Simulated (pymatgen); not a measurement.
# Indexing a cubic powder pattern

The plot shows the powder lines of a cubic crystal, for neutrons of 1.909 Å. The first seven lines stand at 2θ = 24.01°, 34.21°, 42.23°, 49.16°, 55.42°, 61.25° and 72.06°. What is the lattice, and how long is the edge of its cell?

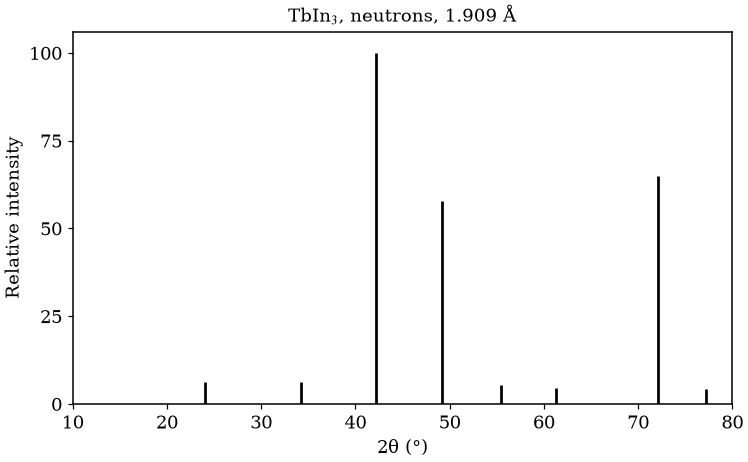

## Working

For a cubic cell sin² θ = λ²(h² + k² + l²)/(4a²), so the values of sin² θ stand to each other as sums of three squares. Divided by the first they are whole numbers already:

| 2θ (°) | sin² θ | ratio to the first | whole number | hkl | a (Å) |
| --- | --- | --- | --- | --- | --- |
| 24.01 | 0.04326 | 1.000 | 1 | 100 | 4.589 |
| 34.21 | 0.08651 | 2.000 | 2 | 110 | 4.589 |
| 42.23 | 0.12977 | 3.000 | 3 | 111 | 4.589 |
| 49.16 | 0.17303 | 3.999 | 4 | 200 | 4.589 |
| 55.42 | 0.21622 | 4.998 | 5 | 210 | 4.590 |
| 61.25 | 0.25951 | 5.998 | 6 | 211 | 4.590 |
| 72.06 | 0.34599 | 7.997 | 8 | 220 | 4.590 |

The sums are 1, 2, 3, 4, 5, 6, 8. Lines such as (100), which mixes even and odd indices and has an odd sum, rule out both face and body centring, so the lattice is primitive. Each line then gives a = λ√(h² + k² + l²)/(2 sin θ); the mean is 4.589 Å. The lines were computed for TbIn₃ (space group Pm3̄m) with a = 4.590 Å. Lines under 0.5 % of the strongest are left out.

Measured cost: 1.3 s on 1 thread of Arm Neoverse V2, shared host (pymatgen, neutron powder pattern, TbIn3).
